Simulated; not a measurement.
# Lattice dynamics of TiPd (Pm-3m)

How does TiPd (Pm-3m) vibrate, and is this structure a minimum?

Method: DFT PBEsol, scalar-relativistic, plane waves, PAW; PAW set soft_1.

### Step 1. The starting structure

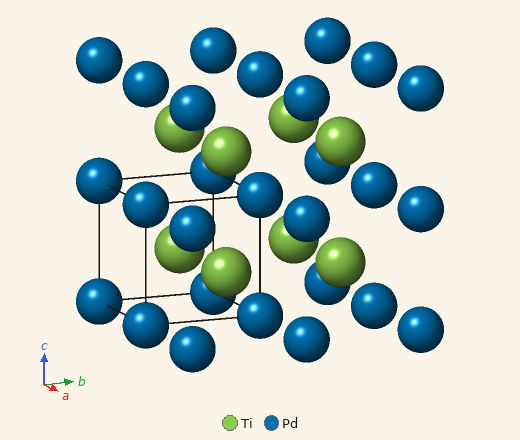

The starting structure, seen slightly off an axis (titanium green, palladium blue). 2×2×2 cells are drawn. Some periodic images of atoms are drawn too.

Coordinates:

```cif
data_structure
_symmetry_space_group_name_H-M 'Pm-3m'
_symmetry_Int_Tables_number 221
_cell_length_a 3.1800
_cell_length_b 3.1800
_cell_length_c 3.1800
_cell_angle_alpha 90.000
_cell_angle_beta 90.000
_cell_angle_gamma 90.000
_cell_volume 32.16
loop_
_atom_site_label
_atom_site_type_symbol
_atom_site_symmetry_multiplicity
_atom_site_Wyckoff_symbol
_atom_site_fract_x
_atom_site_fract_y
_atom_site_fract_z
_atom_site_occupancy
Ti1 Ti 1 b 0.50000 0.50000 0.50000 1
Pd1 Pd 1 a 0.00000 0.00000 0.00000 1
```

### Step 2. Bringing the structure to rest

The cell and atoms are relaxed, since residual forces and stress would shift the frequencies.

The input, input.yaml:

```yaml
crystal:
  lattice:
    - [3.18, 0.0, 0.0]
    - [0.0, 3.18, 0.0]
    - [0.0, 0.0, 3.18]
  atoms:
    - { symbol: Ti, position: [0.5, 0.5, 0.5] }
    - { symbol: Pd, position: [0.0, 0.0, 0.0] }
kpoints:
  mp_grid: { grid: [14, 14, 14] }
hamiltonian:
  xc: pbesol
  pseudopotentials: { kind: paw, paw: { folder: soft_1 }, xc_functional: pbe }
scf:
  occupations: { method: gaussian, width: 0.1 }
output:
  forces: true
  stress: true
  eigenvalues: true
relax:
  adjacent_minimum: "off"
  f_tol: 0.005
  max_steps: 80
  cell: { stress_tol: 0.05 }
```

Started as:

```bash
$ dft run input.yaml --threads 4 --pin off --max-ram 10240MiB --backend cpu --events-out ev --progress --plain --runs-dir out
```

Numbers of over 12 decimals in the logs are rounded to 6 here.

The program printed:

```text
Engine: dft, aarch64-unknown-linux-gnu
Pseudopotentials: kind: paw
Pseudopotential: Ti, paw, valence charge 12, recommended cutoff 420 eV (normal), soft_1/Ti.paw
Pseudopotential: Pd, paw, valence charge 18, recommended cutoff 420 eV (normal), soft_1/Pd.paw
Functional definition: PBEsol
  exchange = pbesol_x
  correlation = pbesol_c
Crystal: 2 atoms, lattice volume = 32.157 Å³
Basis set: ecut = 420 eV, 619 PW (Γ), exchange–correlation on 48×48×48 points (8 copies of the dense FFT grid, shifted against one another)
Bands: 19, of which v1, the nominal top of the filled ones, is band 15 counted from 1 (14 counted from 0)
Symmetry: 48 space group operations
Space group: Pm-3m (ITA 221), of the structure as read, at distance tolerance 3.2e-5 Å
k-points: 120 of 2744
Non-local potential: Ti, projectors of the file, l = 0: 3, l = 1: 2, l = 2: 3, l = 3: 1
Non-local potential: Pd, projectors of the file, l = 0: 2, l = 1: 2, l = 2: 2, l = 3: 1
PAW form: soft (Blöchl's): semilocal exchange-correlation on the pseudo side does not see the compensation charge
PAW frozen core: Ti, regenerated for the run's functional, and the local potential with it (the file was generated under x = pbe(κ = 0.804, μ = 0.219515), c = pbe(β = 0.066725))
PAW frozen core: Pd, regenerated for the run's functional, and the local potential with it (the file was generated under x = pbe(κ = 0.804, μ = 0.219515), c = pbe(β = 0.066725))
PAW one-centre angular grid: Ti, 590 points (default); XC on 64 Gauss nodes
PAW one-centre angular grid: Pd, 590 points (default); XC on 64 Gauss nodes
Initial density: superposition of atomic densities (chi_scale 0.1, normalization cell, long waves kept (reshape's long-wave potential 0.00 eV rms))
Initial wavefunctions: pseudopotential atomic-orbital guess
Functional: x = pbesol(κ = 0.804, μ = 0.123457), c = pbesol(β = 0.046)
SCF iter   1: F=—  HF=-9396.697927 eV  |F-HF|=—  |Δ(HF+E_count)|=         —  Δρ=6.43e-1  dr2=2.26e2  ethr=3.10e-3  ⟨swp⟩=4.7  Hψ=9347  notcnv=0
preconditioner: auto → none  [metal: Δε(μ)=0.004 eV  Ē_g=3.808 eV  σ=0.100 eV  W_gap=0.02  n_scr=6 (ndim 8)  ℏωp=24.5 eV  f_vac=0.000  D(μ)=6.85/eV (n_scr^D=122)  sad-step TF]
SCF iter   2: F=—  HF=-9389.763755 eV  |F-HF|=—  |Δ(HF+E_count)|=    6.93e0  Δρ=5.27e-1  dr2=1.54e2  ethr=3.10e-3  ⟨swp⟩=2.5  Hψ=5593  notcnv=0
SCF iter   3: F=—  HF=-9382.317076 eV  |F-HF|=—  |Δ(HF+E_count)|=    7.45e0  Δρ=1.06e-1  dr2=4.01e0  ethr=3.10e-3  ⟨swp⟩=3.2  Hψ=6216  notcnv=0
SCF iter   4: F=—  HF=-9381.568762 eV  |F-HF|=—  |Δ(HF+E_count)|=   7.48e-1  Δρ=3.14e-2  dr2=2.35e-1  ethr=3.10e-3  ⟨swp⟩=2.1  Hψ=5272  notcnv=0
SCF iter   5: F=—  HF=-9381.587973 eV  |F-HF|=—  |Δ(HF+E_count)|=   1.92e-2  Δρ=3.07e-2  dr2=2.69e-1  ethr=7.83e-4  ⟨swp⟩=2.0  Hψ=4960  notcnv=0  defer=1
SCF iter   6: F=—  HF=-9381.542768 eV  |F-HF|=—  |Δ(HF+E_count)|=   4.52e-2  Δρ=9.10e-3  dr2=3.40e-2  ethr=7.83e-4  ⟨swp⟩=2.2  Hψ=3766  notcnv=0  defer=1
SCF iter   7: F=—  HF=-9381.539097 eV  |F-HF|=—  |Δ(HF+E_count)|=   3.67e-3  Δρ=3.26e-3  dr2=5.49e-3  ethr=1.13e-4  ⟨swp⟩=1.0  Hψ=2640  notcnv=0  defer=1
SCF iter   8: F=—  HF=-9381.538503 eV  |F-HF|=—  |Δ(HF+E_count)|=   5.94e-4  Δρ=8.89e-4  dr2=4.39e-4  ethr=1.83e-5  ⟨swp⟩=1.5  Hψ=2466  notcnv=0  defer=1
SCF iter   9: F=—  HF=-9381.538449 eV  |F-HF|=—  |Δ(HF+E_count)|=   5.39e-5  Δρ=1.34e-4  dr2=9.97e-6  ethr=1.46e-6  ⟨swp⟩=1.6  Hψ=2503  notcnv=0  defer=1
SCF iter  10: F=—  HF=-9381.538450 eV  |F-HF|=—  |Δ(HF+E_count)|=   1.84e-6  Δρ=3.27e-6  dr2=2.51e-9  ethr=3.33e-10  ⟨swp⟩=3.7  Hψ=10083  notcnv=0
SCF iter  11: F=-9381.538450 eV  HF=-9381.538450 eV  |F-HF|=2.73e-11  |Δ(HF+E_count)|=  2.51e-10  Δρ=4.36e-7  dr2=4.77e-11  ethr=8.37e-12  ⟨swp⟩=1.8  Hψ=6189  notcnv=0
SCF 1 converged in 11 iterations: F = -9381.538450 eV  dr2 = 4.77e-11
  greatest PAW one-centre occupation: 0.999 electrons in one spin orbital (limit 2), on the Pd atom at site 1 (counted from 0), in its partial waves of l = 0
relax step   1: F+E_penalty+E_count = -9381.53845045 eV  Δ(F+E_penalty+E_count) = +0.000e0 eV  max|allowed force component| = 2.531e-30 eV/Å  Δτ_max = 0.0000 Å  P = -7.029 GPa  Ω = 32.157 Å³  (11 SCF iters, dr2 threshold 1.00e-7 eV, accepted)
Crystal: 2 atoms, lattice volume = 29.253 Å³
Basis set: ecut = 420 eV, 587 PW (Γ), exchange–correlation on 48×48×48 points (8 copies of the dense FFT grid, shifted against one another)
Initial density: handed on by an earlier stage of this run
Initial wavefunctions: those handed on with the density
iter 1 solved again at ethr=2.64e-3 eV; its pass at ethr=3.10e-3 eV (dr2=7.93e-1 eV) is discarded
SCF iter   1: F=—  HF=-9381.630677 eV  |F-HF|=—  |Δ(HF+E_count)|=         —  Δρ=3.97e-2  dr2=7.92e-1  ethr=2.64e-3  ⟨swp⟩=1.0  Hψ=12679  notcnv=0
preconditioner: auto → none  [metal: Δε(μ)=0.017 eV  Ē_g=4.747 eV  σ=0.100 eV  W_gap=0.09  n_scr=6 (ndim 8)  ℏωp=25.7 eV  f_vac=0.000  D(μ)=3.38/eV (n_scr^D=56)]
SCF iter   2: F=—  HF=-9381.548783 eV  |F-HF|=—  |Δ(HF+E_count)|=   8.19e-2  Δρ=1.50e-2  dr2=1.15e-1  ethr=2.64e-3  ⟨swp⟩=1.9  Hψ=2573  notcnv=0
SCF iter   3: F=—  HF=-9381.533246 eV  |F-HF|=—  |Δ(HF+E_count)|=   1.55e-2  Δρ=4.40e-3  dr2=9.06e-3  ethr=3.84e-4  ⟨swp⟩=2.0  Hψ=3434  notcnv=0  defer=1
SCF iter   4: F=—  HF=-9381.532033 eV  |F-HF|=—  |Δ(HF+E_count)|=   1.21e-3  Δρ=5.09e-4  dr2=7.26e-5  ethr=3.02e-5  ⟨swp⟩=1.9  Hψ=2810  notcnv=0  defer=1
SCF iter   5: F=—  HF=-9381.532038 eV  |F-HF|=—  |Δ(HF+E_count)|=   4.63e-6  Δρ=1.31e-4  dr2=8.22e-6  ethr=2.42e-7  ⟨swp⟩=1.9  Hψ=2819  notcnv=0  defer=1
SCF iter   6: F=—  HF=-9381.532037 eV  |F-HF|=—  |Δ(HF+E_count)|=   1.08e-6  Δρ=2.88e-5  dr2=3.96e-7  ethr=2.74e-8  ⟨swp⟩=1.6  Hψ=2408  notcnv=0  defer=1
SCF iter   7: F=-9381.532037 eV  HF=-9381.532037 eV  |F-HF|=1.20e-9  |Δ(HF+E_count)|=   5.41e-8  Δρ=1.76e-6  dr2=1.41e-9  ethr=6.67e-10  ⟨swp⟩=3.3  Hψ=6387  notcnv=0
SCF 2 converged in 7 iterations: F = -9381.532037 eV  dr2 = 1.41e-9
relax step   2: F+E_penalty+E_count = -9381.53203687 eV  Δ(F+E_penalty+E_count) = +6.414e-3 eV  max|allowed force component| = 6.442e-30 eV/Å  Δτ_max = 0.0000 Å  P = +9.227 GPa  Ω = 29.253 Å³  energy of the carried Pulay correction = +7.544e-4 eV  (7 SCF iters, dr2 threshold 2.00e-7 eV, rejected (line search))
Crystal: 2 atoms, lattice volume = 30.834 Å³
iter 1 solved again at ethr=8.54e-4 eV; its pass at ethr=3.10e-3 eV (dr2=2.56e-1 eV) is discarded
SCF iter   1: F=—  HF=-9381.605816 eV  |F-HF|=—  |Δ(HF+E_count)|=         —  Δρ=2.17e-2  dr2=2.57e-1  ethr=8.54e-4  ⟨swp⟩=1.0  Hψ=11765  notcnv=0
preconditioner: auto → none  [metal: Δε(μ)=0.007 eV  Ē_g=4.958 eV  σ=0.100 eV  W_gap=0.04  n_scr=6 (ndim 8)  ℏωp=25.0 eV  f_vac=0.000  D(μ)=3.69/eV (n_scr^D=56)]
SCF iter   2: F=—  HF=-9381.575234 eV  |F-HF|=—  |Δ(HF+E_count)|=   3.06e-2  Δρ=6.73e-3  dr2=2.34e-2  ethr=8.54e-4  ⟨swp⟩=1.9  Hψ=2701  notcnv=0
SCF iter   3: F=—  HF=-9381.571752 eV  |F-HF|=—  |Δ(HF+E_count)|=   3.48e-3  Δρ=1.67e-3  dr2=1.44e-3  ethr=7.80e-5  ⟨swp⟩=1.8  Hψ=3014  notcnv=0
SCF iter   4: F=—  HF=-9381.571578 eV  |F-HF|=—  |Δ(HF+E_count)|=   1.74e-4  Δρ=2.94e-4  dr2=1.20e-5  ethr=4.79e-6  ⟨swp⟩=2.0  Hψ=2762  notcnv=0
SCF iter   5: F=—  HF=-9381.571579 eV  |F-HF|=—  |Δ(HF+E_count)|=   1.18e-6  Δρ=4.45e-5  dr2=7.59e-7  ethr=3.99e-8  ⟨swp⟩=2.5  Hψ=3775  notcnv=0
SCF iter   6: F=—  HF=-9381.571580 eV  |F-HF|=—  |Δ(HF+E_count)|=   7.47e-7  Δρ=4.71e-6  dr2=9.90e-9  ethr=2.53e-9  ⟨swp⟩=1.7  Hψ=2540  notcnv=0
SCF iter   7: F=—  HF=-9381.571580 eV  |F-HF|=—  |Δ(HF+E_count)|=  4.11e-10  Δρ=5.35e-7  dr2=5.48e-11  ethr=3.30e-11  ⟨swp⟩=1.9  Hψ=2743  notcnv=0
SCF iter   8: F=-9381.571580 eV  HF=-9381.571580 eV  |F-HF|=1.82e-12  |Δ(HF+E_count)|=  7.28e-12  Δρ=6.25e-8  dr2=9.08e-13  ethr=1.00e-12  ⟨swp⟩=5.0  Hψ=8893  notcnv=0
SCF 3 converged in 8 iterations: F = -9381.571580 eV  dr2 = 9.08e-13
relax step   3: F+E_penalty+E_count = -9381.57157964 eV  Δ(F+E_penalty+E_count) = -3.313e-2 eV  max|allowed force component| = 3.681e-30 eV/Å  Δτ_max = 0.0000 Å  P = -0.658 GPa  Ω = 30.834 Å³  energy of the carried Pulay correction = +3.352e-4 eV  (8 SCF iters, accepted)
[...]
relax step   4: F+E_penalty+E_count = -9381.57185966 eV  Δ(F+E_penalty+E_count) = -2.800e-4 eV  max|allowed force component| = 4.930e-30 eV/Å  Δτ_max = 0.0000 Å  P = +0.056 GPa  Ω = 30.703 Å³  energy of the carried Pulay correction = +3.690e-4 eV  (6 SCF iters, dr2 threshold 2.00e-7 eV, accepted)
[...]
relax step   5: F+E_penalty+E_count = -9381.57185879 eV  Δ(F+E_penalty+E_count) = +8.730e-7 eV  max|allowed force component| = 5.601e-29 eV/Å  Δτ_max = 0.0000 Å  P = -0.000 GPa  Ω = 30.714 Å³  energy of the carried Pulay correction = +3.664e-4 eV  (6 SCF iters, dr2 threshold 7.91e-9 eV, accepted)
Initial wavefunctions: pseudopotential atomic-orbital guess (no wavefunctions were taken with the density)
iter 1 solved again at ethr=4.68e-9 eV; its pass at ethr=3.10e-3 eV (dr2=1.40e-6 eV) is discarded
SCF iter   1: F=—  HF=-9381.571389 eV  |F-HF|=—  |Δ(HF+E_count)|=         —  Δρ=7.16e-5  dr2=2.73e-7  ethr=4.68e-9  ⟨swp⟩=2.8  Hψ=15701  notcnv=0
preconditioner: auto → none  [metal: Δε(μ)=0.010 eV  Ē_g=4.779 eV  σ=0.100 eV  W_gap=0.05  n_scr=6 (ndim 8)  ℏωp=25.1 eV  f_vac=0.000  D(μ)=3.76/eV (n_scr^D=56)]
SCF iter   2: F=—  HF=-9381.571393 eV  |F-HF|=—  |Δ(HF+E_count)|=   4.56e-6  Δρ=3.31e-5  dr2=6.75e-8  ethr=9.10e-10  ⟨swp⟩=2.0  Hψ=4076  notcnv=0
SCF iter   3: F=—  HF=-9381.571393 eV  |F-HF|=—  |Δ(HF+E_count)|=   6.42e-8  Δρ=8.59e-6  dr2=1.22e-8  ethr=2.25e-10  ⟨swp⟩=2.0  Hψ=3053  notcnv=0
SCF iter   4: F=—  HF=-9381.571393 eV  |F-HF|=—  |Δ(HF+E_count)|=  1.09e-11  Δρ=1.18e-6  dr2=1.45e-10  ethr=4.08e-11  ⟨swp⟩=2.3  Hψ=3811  notcnv=0
iter 5 did not close the SCF: its close was put off for the readings that it lacked (scf_convergence_deferred on its scf_iter line)
SCF iter   5: F=-9381.571393 eV  HF=-9381.571393 eV  |F-HF|=3.64e-12  |Δ(HF+E_count)|=  1.26e-10  Δρ=5.53e-8  dr2=6.34e-13  ethr=1.00e-12  ⟨swp⟩=1.0  Hψ=2280  notcnv=0
SCF iter   6: F=-9381.571393 eV  HF=-9381.571393 eV  |F-HF|=1.82e-12  |Δ(HF+E_count)|=    0.00e0  Δρ=1.58e-8  dr2=4.74e-14  ethr=1.00e-12  ⟨swp⟩=3.1  Hψ=8610  notcnv=0
SCF 6 converged in 6 iterations: F = -9381.571393 eV  dr2 = 4.74e-14
relax step   6: F+E_penalty+E_count = -9381.57139332 eV  Δ(F+E_penalty+E_count) = +4.655e-4 eV  max|allowed force component| = 2.222e-29 eV/Å  Δτ_max = 0.0000 Å  P = +0.020 GPa  Ω = 30.714 Å³  stress off target by 1.98e-2 GPa  SCF on the basis re-selected at this cell (its energy is not comparable with the rows above)  (6 SCF iters)
basis re-selected at this cell: Δ(F+E_penalty+E_count) = +4.655e-4 eV, ΔP = +0.020 GPa vs the last step (what re-selecting the basis moved, of the pressure what is left beyond the Pulay correction that the steps carried, after the strain that the cell walked since its last selection, with what the two solves' SCF thresholds leave and, on support functions, any second-order correction that the steps lacked; it is no m [...]
SCF converged after 6 iterations
Free energy (F): -9381.571393 eV
Harris-Foulkes:  -9381.571393 eV  (|F-HF|=1.82e-12)
Internal energy: -9381.552588 eV  (E = F + TS)
E sigma→0 (E₀):  -9381.561990 eV
Entropy (-TS):   -0.018806 eV (-9.403 meV/atom)
Fermi energy:    17.658187 eV
--- Per-component energies (eV) ---
  E_band       = -310.118065
  E_kinetic    = 729.727619
  E_local      = -2805.839853  (includes V_loc(G=0)·N_el)
  E_nonlocal   = 431.585420
  E_hartree    = 1127.050508
  E_xc         = -254.277046
  E_vxc        = -321.505587  (∫ρ·V_xc dr)
  E_paw        = -4760.995980  (= ΣΔE_a)
  E_vpaw       = -598.186843  (= ΣTr[D̂ρ^β])
  E_aug_tail   = 0.000150  (compensation charges beyond the density's cutoff)
  E_ewald      = -3849.245315
  E_core_change = 0.441910  (= ΣΔE_core)
  E_smearing   = -0.018806  (= −TS)
  E_closure    = 0.000000  (closes the sum)
  Σ components = -9381.571393   (vs F -9381.571393, Δ=0.00e0)
--- Forces (eV/Å), atoms counted from 1 ---
  atom   1  Ti    -0.00000000     0.00000000    -0.00000000
  atom   2  Pd    -0.00000000     0.00000000     0.00000000
  max |Σ_I F_I| component: 4.81e-29 eV/Å
--- Stress (GPa, compression-positive) ---
        0.019784       0.000000      -0.000000
        0.000000       0.019784       0.000000
       -0.000000       0.000000       0.019784
  P = ⅓ Tr σ = 0.0198 GPa (0.198 kbar)
--- Band table (eV; the first three rows and the last of 120) ---
  k-point 0: bands = [... 11 lower, 14.4900, 14.4900, 14.4900, 18.1269, 18.1269, 19.9189, 19.9189, 19.9189]
  k-point 1: bands = [... 11 lower, 14.4731, 14.4731, 14.5086, 18.0664, 18.1489, 19.7814, 19.7814, 19.8883]
  k-point 2: bands = [... 11 lower, 14.4264, 14.4264, 14.5616, 17.8933, 18.2022, 19.4372, 19.4372, 19.8018]
  k-point 119: bands = [... 11 lower, 15.6990, 15.6990, 15.8414, 15.8414, 15.8414, 20.1223, 20.1223, 24.7022]
--- Relaxed structure (5 steps of the walk, 4 accepted, 1 SCFs on fresh bases) ---
  F+E_penalty+E_count = -9381.57139332 eV   max|allowed force component| = 2.222e-29 eV/Å   (the final SCF, on the basis selected at the relaxed cell)
  cell:  # Å, volume = 30.7137 Å³
    - [3.131679, 0, 0]
    - [0, 3.131679, 0]
    - [0, 0, 3.131679]
  atoms:
    - { symbol: Ti, position: [0.500000, 0.500000, 0.500000] }
    - { symbol: Pd, position: [0, 0, 0] }
```

It took 7.5 s on 4 threads of Arm Neoverse V1, shared host; peak memory 0.39 GiB.

The steps of the relaxation:

| step | energy less that of the first step (eV) | largest force component (eV/Å) | pressure (GPa) | volume (Å³) |
| --- | --- | --- | --- | --- |
| 1 | 0.0000 | 0.0000 | -7.03 | 32.16 |
| 2 | 0.0064 | 0.0000 | 9.23 | 29.25 |
| 3 | -0.0331 | 0.0000 | -0.66 | 30.83 |
| 4 | -0.0334 | 0.0000 | 0.06 | 30.70 |
| 5 | -0.0334 | 0.0000 | 0.00 | 30.71 |
| 6* | -0.0329 | 0.0000 | 0.02 | 30.71 |

Relaxation steps marked * repeat the geometry before them on a plane-wave basis chosen anew for their cell, so energy and pressure can jump there. Relaxation step 2 was tried and not accepted.

Forces are held to the 48 operations that the run works with; a distortion that breaks them can't arise in this run.

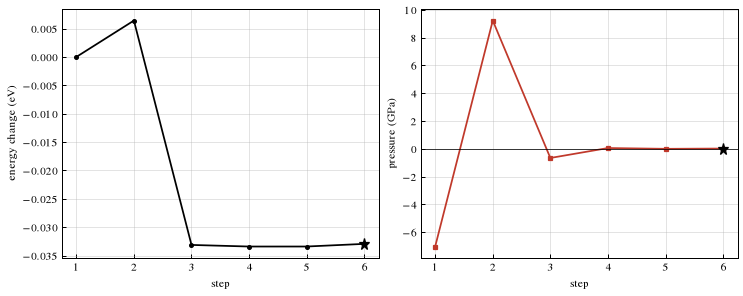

Energy and pressure along the relaxation. Stars mark steps on a basis chosen anew.

| conventional cell, symmetrised | before | after | change |
| --- | --- | --- | --- |
| a (Å) | 3.180 | 3.132 | -1.5 % |
| b (Å) | 3.180 | 3.132 | -1.5 % |
| c (Å) | 3.180 | 3.132 | -1.5 % |
| volume (Å³/atom) | 16.08 | 15.36 | -4.5 % |

The relaxed structure:

```cif
data_structure
_symmetry_space_group_name_H-M 'P 1'
_symmetry_Int_Tables_number 1
_cell_length_a 3.1317
_cell_length_b 3.1317
_cell_length_c 3.1317
_cell_angle_alpha 90.000
_cell_angle_beta 90.000
_cell_angle_gamma 90.000
_cell_volume 30.71
loop_
_atom_site_label
_atom_site_type_symbol
_atom_site_fract_x
_atom_site_fract_y
_atom_site_fract_z
_atom_site_occupancy
Ti1 Ti 0.50000 0.50000 0.50000 1
Pd2 Pd 0.00000 0.00000 0.00000 1
```

Numbers from this step:

- pressure: 0.01978 GPa
- volume per atom: 15.36 Å³
- gap on the k-mesh: 0 eV

In this step the volume went from 16.08 to 15.36 Å³/atom.

### Step 3. Tight relaxation

Phonons need a cell at rest on their own settings, so the relaxation is repeated with tight tolerances on forces and stress on the k mesh and occupations of the first response run.

input.yaml, the sections that differ from step 2:

```yaml
crystal:
  lattice:
    - [3.131679448, 0.0, 0.0]
    - [0.0, 3.131679448, 0.0]
    - [0.0, 0.0, 3.131679448]
  atoms:
    - { symbol: Ti, position: [0.5, 0.5, 0.5] }
    - { symbol: Pd, position: [0.0, 0.0, 0.0] }
kpoints:
  mp_grid: { grid: [16, 16, 16] }
scf:
  occupations: { method: methfessel_paxton, width: 0.2 }
relax:
  adjacent_minimum: "off"
  f_tol: 0.001
  max_steps: 60
  cell: { stress_tol: 0.01 }
# hamiltonian, output: as in step 2
```

The program printed:

```text
[...]
Crystal: 2 atoms, lattice volume = 30.714 Å³
Basis set: ecut = 420 eV, 619 PW (Γ), exchange–correlation on 48×48×48 points (8 copies of the dense FFT grid, shifted against one another)
Bands: 19, of which v1, the nominal top of the filled ones, is band 15 counted from 1 (14 counted from 0)
Symmetry: 48 space group operations
[...]
k-points: 165 of 4096
[...]
k-point 164: bands = [... 11 lower, 15.7014, 15.7014, 15.8320, 15.8320, 15.8320, 20.1053, 20.1053, 24.6982]
--- Relaxed structure (3 steps of the walk, 3 accepted, 1 SCFs on fresh bases) ---
[...]
cell:  # Å, volume = 30.7209 Å³
    - [3.131926, 0, 0]
    - [0, 3.131926, 0]
    - [0, 0, 3.131926]
  atoms:
    - { symbol: Ti, position: [0.5, 0.5, 0.5] }
    - { symbol: Pd, position: [0, 0, 0] }
[key lines of the parts left out:]
SCF converged after 4 iterations
Free energy (F): -9381.565627 eV
Fermi energy:    17.646559 eV
P = ⅓ Tr σ = -0.0002 GPa (-0.002 kbar)
```

Elapsed: 6.2 s, on 4 threads; peak memory 0.41 GiB.

Little changed from the start: no atom moved by 0.005 Å and no cell edge by 0.1 %.

This step gave:

```
pressure : -1.88e-4 GPa
```

The forces vanish by symmetry and the pressure is 0.000 GPa, within the tolerances set. The cell now holds 15.36 Å³/atom.

[end of part 1 of 2]

[Logs are printed without paths, hosts, clocks, repeated set-up lines and the standing remarks that a program may print on its own settings, such as how far it seeks lower states.]

[Hosts, paths, dates, database ids (printed as entryN), source tags and the programs' standing remarks are cut or masked in the printed files.]
